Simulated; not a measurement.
**Single-point calculation of InGaP₂**

InGaP₂ (8 atoms in the cell), computed with DFT, PBEsol, plane waves, PAW, spin-polarised.

The structure derives from a Materials Project entry. Figures and captions count atoms from 1; the log counts them from 0 in places.

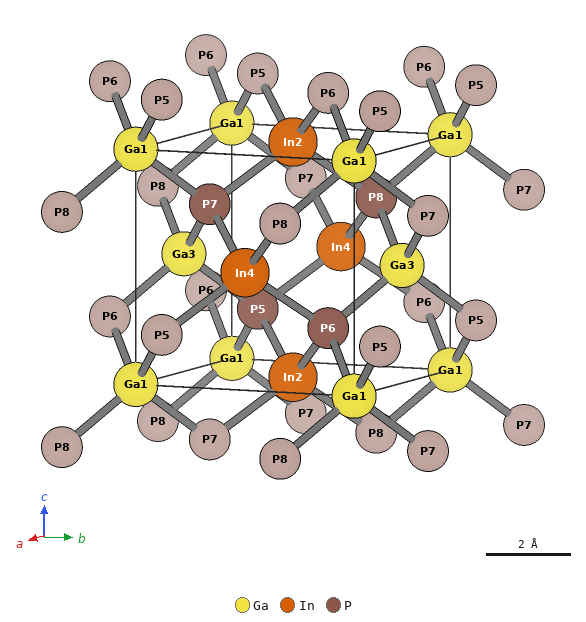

*The structure (ball-and-stick view of the cell of the calculation, seen slightly off an axis; neighbours outside the cell are drawn fainter; atoms are numbered from 1 in the order of the input).*

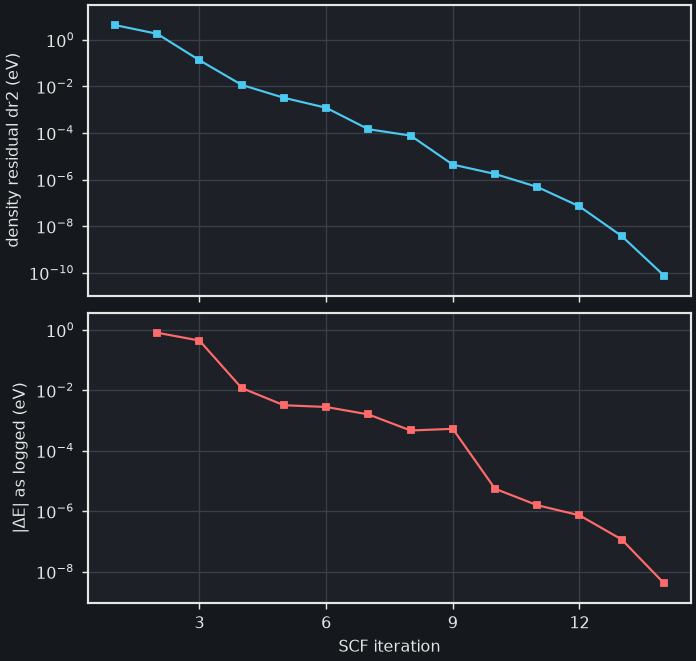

*Convergence of the self-consistent field: density residual dr2 and size of the energy change against the SCF iteration.*

The residual falls at every step.

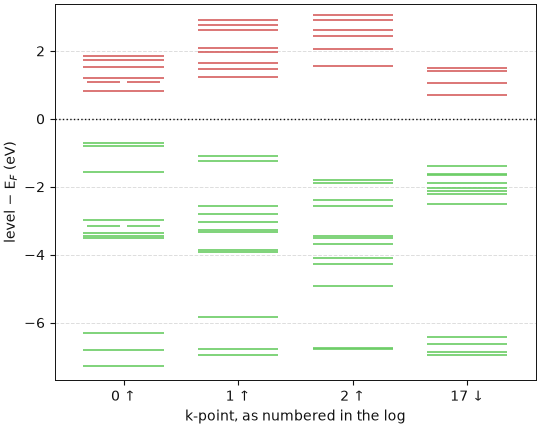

*Kohn–Sham levels near the Fermi level (dotted) at the few k-points that the log prints; levels within 0.02 eV of each other stand side by side.*

Among these points the highest filled and lowest empty levels are 1.40 eV apart, which is the gap on the mesh.

These pictures come from the run below.

**The input**
```yaml
crystal:
  lattice:
    - [5.6469145864, 0.0, 0.0]
    - [0.0, -5.6884039672, 0.0]
    - [0.0, 0.0, -5.6469145864]
  atoms:
    - { symbol: Ga, position: [0.0, 1.0, 1.0], spin: 0.2 }
    - { symbol: In, position: [0.5, 0.5, 1.0], spin: 0.2 }
    - { symbol: Ga, position: [0.5, 1.0, 0.5], spin: 0.2 }
    - { symbol: In, position: [0.0, 0.5, 0.5], spin: 0.2 }
    - { symbol: P, position: [0.25, 0.2287641703, 0.25], spin: 0.2 }
    - { symbol: P, position: [0.75, 0.7712358297, 0.25], spin: 0.2 }
    - { symbol: P, position: [0.75, 0.2287641703, 0.75], spin: 0.2 }
    - { symbol: P, position: [0.25, 0.7712358297, 0.75], spin: 0.2 }
basis:
  ecutwfc: 420
kpoints:
  mp_grid: { grid: [6, 6, 6], shift: [0.5, 0.5, 0.5] }
hamiltonian:
  xc: pbesol
scf:
  occupations: { method: gaussian, width: 0.01 }
output:
  forces: true
  eigenvalues: true
  stress: true
magnetization:
  spin_polarized: true
accuracy: high
```

Run as:
```bash
dft run input.yaml --threads 1 --pin off --max-ram 2560MiB --backend cpu --events-out ev --progress --plain --runs-dir out
```

**What the program printed**
```
Engine: dft, aarch64-unknown-linux-gnu
Pseudopotentials: kind: paw
Pseudopotential: Ga, paw, valence charge 13, recommended cutoff 420 eV (normal), Ga.paw
Pseudopotential: In, paw, valence charge 13, recommended cutoff 420 eV (normal), In.paw
Pseudopotential: P, paw, valence charge 5, recommended cutoff 420 eV (normal), P.paw
Functional definition: PBEsol
  exchange = pbesol_x
  correlation = pbesol_c
Crystal: 8 atoms, lattice volume = 181.390 Å³
Basis set: ecut = 420 eV, 3583 PW (Γ), exchange–correlation on 90×90×90 points (8 copies of the dense FFT grid, shifted against one another)
Bands: 45, of which v1, the nominal top of the filled ones, is band 36 counted from 1 (35 counted from 0)
Symmetry: 16 space group operations
Space group: P-4m2 (ITA 115), of the structure as read, at distance tolerance 5.7e-5 Å
Magnetic group: BNS 115.283 (UNI 943), of the structure as read, at distance tolerance 5.7e-5 Å
k-points: 18 of 216 (time reversal used)
Non-local potential: Ga, projectors of the file, l = 0: 2, l = 1: 2, l = 2: 3, l = 3: 1
Non-local potential: In, projectors of the file, l = 0: 2, l = 1: 2, l = 2: 2, l = 3: 2
Non-local potential: P, projectors of the file, l = 0: 2, l = 1: 2, l = 2: 2
PAW form: soft (Blöchl's): semilocal exchange-correlation on the pseudo side does not see the compensation charge
PAW frozen core: Ga, regenerated for the run's functional, and the local potential with it (the file was generated under x = pbe(κ = 0.804, μ = 0.2195149727645171), c = pbe(β = 0.06672455060314922))
PAW frozen core: In, regenerated for the run's functional, and the local potential with it (the file was generated under x = pbe(κ = 0.804, μ = 0.2195149727645171), c = pbe(β = 0.06672455060314922))
PAW frozen core: P, regenerated for the run's functional, and the local potential with it (the file was generated under x = pbe(κ = 0.804, μ = 0.2195149727645171), c = pbe(β = 0.06672455060314922))
PAW one-centre angular grid: Ga, 590 points (default); XC on 64 Gauss nodes
PAW one-centre angular grid: In, 590 points (default); XC on 64 Gauss nodes
PAW one-centre angular grid: P, 110 points (default); XC on 64 Gauss nodes
Initial density: superposition of atomic densities (chi_scale 0.1, normalization cell)
Starting moments: Σ|m| = 1.6 μB on 8 of 8 sites
Initial wavefunctions: pseudopotential atomic-orbital guess
Functional: x = pbesol(κ = 0.804, μ = 0.12345679012345678), c = pbesol(β = 0.046)
SCF iter   1: F=—  HF=-21500.904711 eV  |F-HF|=—  |Δ(HF+E_count)|=         —  Δρ=2.45e-2 (↑2.28e-2 ↓2.45e-2)  dr2=4.30e0  dr2_m=2.35e-1  M=0.000 μB ∫|m|=0.101 μB  β_m=0.30  ethr=3.10e-3  ⟨swp⟩=8.9  Hψ=7041  notcnv=0
preconditioner: auto → Resta (q_TF=auto, 2.339 Å⁻¹)  ε∞=4.1  [insulator: Δε(μ)=1.652 eV  Ē_g=13.187 eV  σ=0.010 eV  W_gap=1.00  n_scr=32 (ndim 8)  ℏωp=23.4 eV  f_vac=0.000  D(μ)=0.00/eV (n_scr^D=0)  ε∞_Penn≈4.1]
spin=Collinear: Resta preconditioning applied to the charge; magnetization (m = ρ↑ − ρ↓) channel mixes plain (no charge-response kernel on spin).
SCF iter   2: F=—  HF=-21500.101647 eV  |F-HF|=—  |Δ(HF+E_count)|=   8.03e-1  Δρ=1.79e-2 (↑1.54e-2 ↓1.79e-2)  dr2=1.81e0  dr2_m=1.16e-1  M=0.000 μB ∫|m|=0.073 μB  β_m=0.30  ethr=3.10e-3  ⟨swp⟩=2.8  Hψ=2479  notcnv=0  defer=120
SCF iter   3: F=—  HF=-21499.659842 eV  |F-HF|=—  |Δ(HF+E_count)|=   4.42e-1  Δρ=8.80e-3 (↑6.39e-3 ↓8.80e-3)  dr2=1.33e-1  dr2_m=5.77e-2  M=0.000 μB ∫|m|=0.058 μB  β_m=0.30  ethr=2.52e-3  ⟨swp⟩=3.1  Hψ=2454  notcnv=0  defer=120
SCF iter   4: F=—  HF=-21499.647914 eV  |F-HF|=—  |Δ(HF+E_count)|=   1.19e-2  Δρ=4.69e-3 (↑4.69e-3 ↓3.94e-3)  dr2=1.16e-2  dr2_m=2.86e-2  M=0.000 μB ∫|m|=0.045 μB  β_m=0.30  ethr=1.85e-4  ⟨swp⟩=2.1  Hψ=3294  notcnv=0  defer=120
SCF iter   5: F=—  HF=-21499.651110 eV  |F-HF|=—  |Δ(HF+E_count)|=   3.20e-3  Δρ=3.22e-3 (↑3.22e-3 ↓2.81e-3)  dr2=3.24e-3  dr2_m=1.42e-2  M=0.000 μB ∫|m|=0.035 μB  β_m=0.30  ethr=1.62e-5  ⟨swp⟩=2.8  Hψ=3088  notcnv=0  defer=120
SCF iter   6: F=—  HF=-21499.653912 eV  |F-HF|=—  |Δ(HF+E_count)|=   2.80e-3  Δρ=2.15e-3 (↑2.08e-3 ↓2.15e-3)  dr2=1.21e-3  dr2_m=7.11e-3  M=0.000 μB ∫|m|=0.028 μB  β_m=0.30  ethr=4.51e-6  ⟨swp⟩=2.0  Hψ=3001  notcnv=0  defer=120
SCF iter   7: F=—  HF=-21499.655503 eV  |F-HF|=—  |Δ(HF+E_count)|=   1.59e-3  Δρ=1.50e-3 (↑1.43e-3 ↓1.50e-3)  dr2=1.45e-4  dr2_m=3.55e-3  M=0.000 μB ∫|m|=0.022 μB  β_m=0.30  ethr=1.68e-6  ⟨swp⟩=2.1  Hψ=2642  notcnv=0  defer=120
Mixer restart at iter 7: flushing history
spin-set hold released at iteration 7 (site moments contracting): the magnetisation degrees of freedom join the quasi-Newton model from the next iteration; the mixer history was flushed
SCF iter   8: F=—  HF=-21499.655970 eV  |F-HF|=—  |Δ(HF+E_count)|=   4.67e-4  Δρ=1.05e-3 (↑1.03e-3 ↓1.05e-3)  dr2=7.71e-5  dr2_m=1.78e-3  M=0.000 μB ∫|m|=0.017 μB  β_m=0.65  ethr=2.01e-7  ⟨swp⟩=2.1  Hψ=2252  notcnv=0  defer=120
SCF iter   9: F=—  HF=-21499.656500 eV  |F-HF|=—  |Δ(HF+E_count)|=   5.30e-4  Δρ=3.83e-5 (↑3.83e-5 ↓3.55e-5)  dr2=4.37e-6  dr2_m=1.55e-6  M=0.000 μB ∫|m|=0.003 μB  β_m=0.68  ethr=1.07e-7  ⟨swp⟩=2.1  Hψ=2892  notcnv=0  defer=120
SCF iter  10: F=—  HF=-21499.656505 eV  |F-HF|=—  |Δ(HF+E_count)|=   5.50e-6  Δρ=2.31e-5 (↑2.31e-5 ↓2.14e-5)  dr2=1.74e-6  dr2_m=3.96e-7  M=0.000 μB ∫|m|=0.002 μB  β_m=0.68  ethr=6.07e-9  ⟨swp⟩=2.2  Hψ=2804  notcnv=0  defer=120
SCF iter  11: F=—  HF=-21499.656507 eV  |F-HF|=—  |Δ(HF+E_count)|=   1.57e-6  Δρ=1.04e-5 (↑1.04e-5 ↓9.41e-6)  dr2=4.81e-7  dr2_m=9.43e-8  M=0.000 μB ∫|m|=0.001 μB  β_m=0.82  ethr=2.41e-9  ⟨swp⟩=2.0  Hψ=2812  notcnv=0  defer=120
SCF iter  12: F=—  HF=-21499.656508 eV  |F-HF|=—  |Δ(HF+E_count)|=   7.27e-7  Δρ=3.62e-6 (↑3.62e-6 ↓3.25e-6)  dr2=7.02e-8  dr2_m=9.88e-9  M=0.000 μB ∫|m|=0.000 μB  β_m=0.90  ethr=1.39e-10  ⟨swp⟩=11.8  Hψ=8168  notcnv=0
SCF iter  13: F=—  HF=-21499.656508 eV  |F-HF|=—  |Δ(HF+E_count)|=   1.15e-7  Δρ=6.89e-7 (↑6.42e-7 ↓6.89e-7)  dr2=3.74e-9  dr2_m=1.58e-10  M=0.000 μB ∫|m|=0.000 μB  β_m=0.86  ethr=9.75e-11  ⟨swp⟩=4.0  Hψ=4739  notcnv=0
SCF iter  14: F=-21499.656508 eV  HF=-21499.656508 eV  |F-HF|=5.46e-11  |Δ(HF+E_count)|=   4.12e-9  Δρ=1.16e-7 (↑8.64e-8 ↓1.16e-7)  dr2=7.57e-11  dr2_m=6.02e-12  M=0.000 μB ∫|m|=0.000 μB  ethr=5.20e-12  ⟨swp⟩=3.0  Hψ=3356  notcnv=0
SCF 1 converged in 14 iterations: F = -21499.656508 eV  dr2 = 7.57e-11
  Residual-converged pass: ⟨swp⟩=4.0  Hψ=4496  notcnv=0  max |occ|·‖R‖ = 1.3e-7 eV (tolerance 1.9e-7 eV)  dr2=7.47e-11  dr2_m=5.61e-12  dr2_onsite=2.15e-11  max |Δocc| = 0.0e0
  greatest PAW one-centre occupation: 0.994 electrons in one spin orbital (limit 2), on the Ga atom at site 2 (counted from 0), in its partial waves of l = 2
WARN: the starting moments were not kept: the SCF closed with an absolute magnetisation of 4.1e-6 μB, where they sum to 1.6 μB in size (8 sites). That is at most 0.1 of that sum. Measured as dr2_m measures the in/out step, that magnetisation stands 4.9e-13 eV from none, at or under the dr2_threshold of 8.0e-11 eV: it is no larger than a step whose dr2_m would equal this threshold. The system may hold no moment; this SCF shows only that its start led to no more than that. To try another start: raise the starting moments (crystal.atoms[].spin, magnetization.per_species, magnetization.initial_magnetization, or on a non-collinear deck that types none of these the spinor_matrix: blocks that start its atoms; where the total moment is fixed, keep their sum and leave initial_magnetization as it is; typed ones take the place of any that the run laid by itself, positive ones on a crystal's lanthanoids without a Hubbard term where scf.initial_density.shell_occupations: [] is typed) or, if the notice of its spin-set hold's release reads "site moments contracting" or "site moments show no strong build", lengthen the hold (scf.mixing.spin_hold: { on: { confirm: 4 } }). Each may lead to a state that holds a moment. A second SCF, from the converged charge density, with the starting moments and any scf.initial_density.shell_occupations laid on it anew, would have followed, and was not run: the deck does not ask for one (magnetization.retry_lost_moments is false, the default). To let it run, set magnetization.retry_lost_moments: true and run the deck again, where that key's refused combinations let it; where memory then withholds it, that run's warning says so.
SCF converged after 14 iterations
Magnetization: 0.0000 μB (36.0000 up, 36.0000 down)
Absolute magnetization: 0.0000 μB (∫|ρ↑−ρ↓|, with the PAW one-centre terms)
Spin contamination: 0.0000 ħ² per cell (⟨S²⟩ above its minimum at these occupations)
Per-site moments (μB) at R_I (Å): [(1.4418870310140867e-7, 0.9830442822146622), (1.2346185805460793e-7, 1.0408162835371855), (1.441887031342503e-7, 0.983044282214662), (1.2346185802280283e-7, 1.0408162835371855), (-3.5193123628827685e-7, 0.9830442822146622), (-3.5193123637737535e-7, 0.983044282214662), (-3.519312362769327e-7, 0.983044282214662), (-3.5193123637221204e-7, 0.983044282214662)]
Free energy (F): -21499.656508 eV
Harris-Foulkes:  -21499.656508 eV  (|F-HF|=5.46e-11)
Internal energy: -21499.656508 eV  (E = F + TS)
E sigma→0 (E₀):  -21499.656508 eV
Fermi energy:    7.616986 eV
--- Per-component energies (eV) ---
  E_band       = -227.600423
  E_kinetic    = 999.004289
  E_local      = -7233.372296  (includes V_loc(G=0)·N_el)
  E_nonlocal   = 1726.101516
  E_hartree    = 3150.633918
  E_xc         = -807.272062
  E_vxc        = -557.988473  (∫ρ·V_xc dr)
  E_paw        = -14286.054552  (= ΣΔE_a)
  E_vpaw       = -1462.612889  (= ΣTr[D̂ρ^β])
  E_aug_tail   = -0.000151  (compensation charges beyond the density's cutoff)
  E_ewald      = -5051.079314
  E_core_change = 2.382145  (= ΣΔE_core)
  E_smearing   = -0.000000  (= −TS)
  E_closure    = -0.000000  (closes the sum)
  Σ components = -21499.656508   (vs F -21499.656508, Δ=0.00e0)
--- Forces (eV/Å), atoms counted from 1 ---
  atom   1  Ga    -0.00000000    -0.00000000    -0.00000000
  atom   2  In    -0.00000000    -0.00000000    -0.00000000
  atom   3  Ga    -0.00000000    -0.00000000    -0.00000000
  atom   4  In    -0.00000000    -0.00000000    -0.00000000
  atom   5  P      0.00000000    -0.00951102     0.00000000
  atom   6  P      0.00000000     0.00951102     0.00000000
  atom   7  P      0.00000000    -0.00951102     0.00000000
  atom   8  P      0.00000000     0.00951102     0.00000000
  max |Σ_I F_I| component: 2.71e-16 eV/Å
--- Stress (GPa, compression-positive) ---
       -0.128443      -0.000000      -0.000000
       -0.000000      -0.029997       0.000000
       -0.000000       0.000000      -0.128443
  P = ⅓ Tr σ = -0.0956 GPa (-0.956 kbar)
--- Band table (eV; the first three rows and the last of 36) ---
  k-point 0 ↑: bands = ["-7.6992", "-7.6874", "-7.6859", "-7.6218", "-7.6188", "-7.5883", "-7.5763", "-7.5581", "-7.5567", "-7.5343", "-7.2817", "-7.2198", "-7.2140", "-7.1286", "-7.1215", "-7.0718", "-7.0624", "-7.0445", "-7.0105", "-6.9969", "-4.9729", "-2.4584", "-2.4444", "-2.4311", "0.3385", "0.7996", "1.3038", "4.1230", "4.1558", "4.2611", "4.4622", "4.4627", "4.6528", "6.0549", "6.8141", "6.9168", "8.4487", "8.6910", "8.6934", "8.8273", "9.1454", "9.3411", "9.4539", "10.9925", "11.0640"]
  k-point 1 ↑: bands = ["-7.6926", "-7.6837", "-7.6775", "-7.6313", "-7.6180", "-7.5966", "-7.5727", "-7.5586", "-7.5544", "-7.5370", "-7.2668", "-7.2241", "-7.2044", "-7.1469", "-7.1254", "-7.0832", "-7.0628", "-7.0376", "-7.0178", "-7.0026", "-4.7484", "-3.0252", "-2.4010", "-2.4000", "0.6734", "0.8410", "1.7830", "3.6894", "3.7531", "4.2787", "4.3406", "4.5820", "4.8188", "5.0601", "6.3863", "6.5225", "8.8354", "9.0767", "9.2540", "9.5838", "9.7001", "10.2305", "10.3785", "10.5178", "11.7214"]
  k-point 2 ↑: bands = ["-7.6839", "-7.6805", "-7.6633", "-7.6465", "-7.6154", "-7.6079", "-7.5674", "-7.5624", "-7.5483", "-7.5420", "-7.2455", "-7.2308", "-7.1890", "-7.1691", "-7.1273", "-7.1116", "-7.0477", "-7.0312", "-7.0260", "-7.0132", "-4.3182", "-3.7188", "-2.3561", "-2.3559", "0.8412", "0.8757", "2.6913", "3.3509", "3.5142", "3.9219", "4.1185", "4.1719", "5.0436", "5.2249", "5.7215", "5.8193", "9.1809", "9.6633", "10.0630", "10.2346", "10.5330", "10.6736", "11.4320", "11.5395", "12.5304"]
  k-point 17 ↓: bands = ["-7.6799", "-7.6793", "-7.6579", "-7.6554", "-7.6163", "-7.6156", "-7.5625", "-7.5611", "-7.5465", "-7.5449", "-7.2627", "-7.2608", "-7.1911", "-7.1902", "-7.1193", "-7.1189", "-7.0377", "-7.0333", "-7.0088", "-7.0053", "-3.3986", "-3.1673", "-3.0742", "-3.0603", "0.6758", "0.7457", "0.9871", "1.2001", "5.0978", "5.4026", "5.4885", "5.5741", "5.7189", "5.9569", "5.9803", "6.2421", "8.3171", "8.6737", "9.0371", "9.1202", "11.1934", "11.2459", "11.5176", "11.6813", "11.7255"]
```

**Results in brief**

- outcome: converged
- space group (tolerance 0.01 Å): P-4m2 (115)
- electrons treated: 72
- free energy: −21499.6565 eV
- Fermi energy: 7.617 eV
- gap on the k-point mesh: 1.40 eV
- net moment of the cell: 0.00 μB
- integrated absolute moment: 0.00 μB
- pressure: −0.10 GPa
- largest force (length of the vector): 0.010 eV/Å
- hardware: 1 thread of Arm Neoverse V1, 24 GiB of memory available, shared host
- wall time: 68 s
- peak memory: 0.57 GiB

**Remarks**

Settings chosen away from the usual ones: kpoints.mp_grid.shift set to [0.5, 0.5, 0.5]; magnetization set to {"spin_polarized": true}; accuracy set to high. Warnings of the run: some starting moments were not kept.
